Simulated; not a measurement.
## Al64CN63 (C_N): charge-transition level (0/−1) of C_N above the valence top against share of exact exchange, fitted and tested on a withheld row

System: Al64CN63 (C_N), 64 Al, 63 N and 1 C in the cell. Cell as run: a = 14.686, b = 14.686, c = 11.753 Å, angles 125.1, 125.1, 94.5°, 128 atoms. From the study “How the gap and the level of C_N in AlN (P6_3mc) follow the exchange fraction”.

Method: plane-wave PAW DFT; relaxations with PBEsol, then single points with PBEsol and PBE0 form with several shares of exact exchange, on supercells at fixed charge in a uniform background. Settings shared by all rows: PAW set soft 1. The atoms were held at the semilocal structure, so a distortion that exact exchange would bring is missing. Only the charges −1 and 0 were run, each from one start, so (0/−1) need not be a change between stable states. Limits: sampling at the zone centre alone can move energies of charged and open-shell states by tenths of an eV or more in cells of this size; the structures are those of PBEsol; force components of up to 0.59 eV/Å remain in a run at the final settings.

One row a share; atoms held at the PBEsol structures; the zone centre alone.

The table, with one value held back:

```csv
share of exact exchange,charge-transition level (0/−1) of C_N above the valence top (eV)
0.1,?
0.2,1.833
0.25,2.068
0.3,2.307
0.4,2.800
```

Q: What charge-transition level (0/−1) of C_N above the valence top should the row at share of exact exchange = 0.1 hold? Fit a suitable law to the other rows.

**Law.** With the atoms held, the exchange term enters the Hamiltonian in proportion to its share α and the orbitals change little, so a charge-transition level of a localised state, formed from total energies and counted from the valence top, moves nearly on a straight line in α. In symbols, E = c0 + c1 α, with charge-transition level (0/−1) of C_N above the valence top in eV.

**Fit.** Least squares on 4 rows: the means are 0.2875 for α and 2.252 for the value; the sums about the means are Sxx = 0.021875 and Sxy = 0.1059. So c1 = Sxy/Sxx = 4.84114 and c0 = 2.252 − c1 × 0.2875 = 0.86017.

```csv
share of exact exchange,α,computed,fit,computed − fit
0.2,0.2,1.833,1.8284,0.0046
0.25,0.25,2.068,2.0705,-0.0025
0.3,0.3,2.307,2.3125,-0.0055
0.4,0.4,2.800,2.7966,0.0034
```

The slope is 0.484 eV for each 0.1 of exact exchange.

**Prediction.** At share of exact exchange = 0.1, α = 0.1, so the law predicts 1.3443 eV. The computed value is 1.380 eV, 0.0357 above the prediction (2.7 % of it). The row lies beyond the fitted rows, so this is an extrapolation. The miss is 8.6 times the rms residual of the fit, 0.0042.

So the prediction fails: the law follows the fitted rows but not this one.

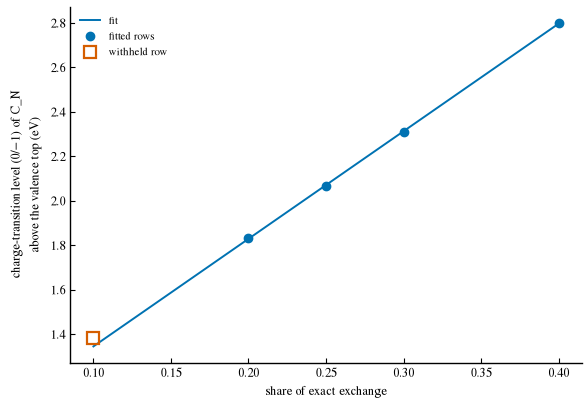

The rows, the fitted law and the withheld row.

Measured cost of this study's runs, whether or not they are used above, on shared hosts:

| run | level | formula | atoms | charge | k-mesh | cutoff | hardware | runs | wall time |
| --- | --- | --- | --- | --- | --- | --- | --- | --- | --- |
| SCF, from a saved state | PBE0-type hybrid | Al64CN63 | 128 | -1 | 1×1×1 | 420 eV | 1 × NVIDIA GB200 (shared by up to 2 runs) with 32 threads of Arm Neoverse V2 | 3 | 8.7 to 11 s each |
| SCF and fields at the nuclei, from a saved state | PBE0-type hybrid, spin-polarised | Al64CN63 | 128 | 0 | 1×1×1 | 420 eV | 1 × NVIDIA GB200 (shared by up to 2 runs) with 32 threads of Arm Neoverse V2 | 3 | 21 to 26 s each |
| SCF and bands | PBE0-type hybrid | AlN | 16 | 0 | 2×2×2 | 420 eV | 1 × NVIDIA GB200 (shared by up to 2 runs) with 32 threads of Arm Neoverse V2 | 3 | 83 to 96 s each |
| place-levels (post-processing) | PBE0-type hybrid | Al64CN63 | 128 | 0 | – | – | 32 threads of Arm Neoverse V2 | 1 | 0.19 s |

Each time is that of one step. Some steps read the files of earlier runs, which need not all be listed here.

[Logs are printed without paths, hosts, clocks, repeated set-up lines and the standing remarks that a program may print on its own settings, such as how far it seeks lower states.]

[Hosts, paths, dates, database ids (printed as entryN), source tags and the programs' standing remarks are cut or masked in the printed files.]
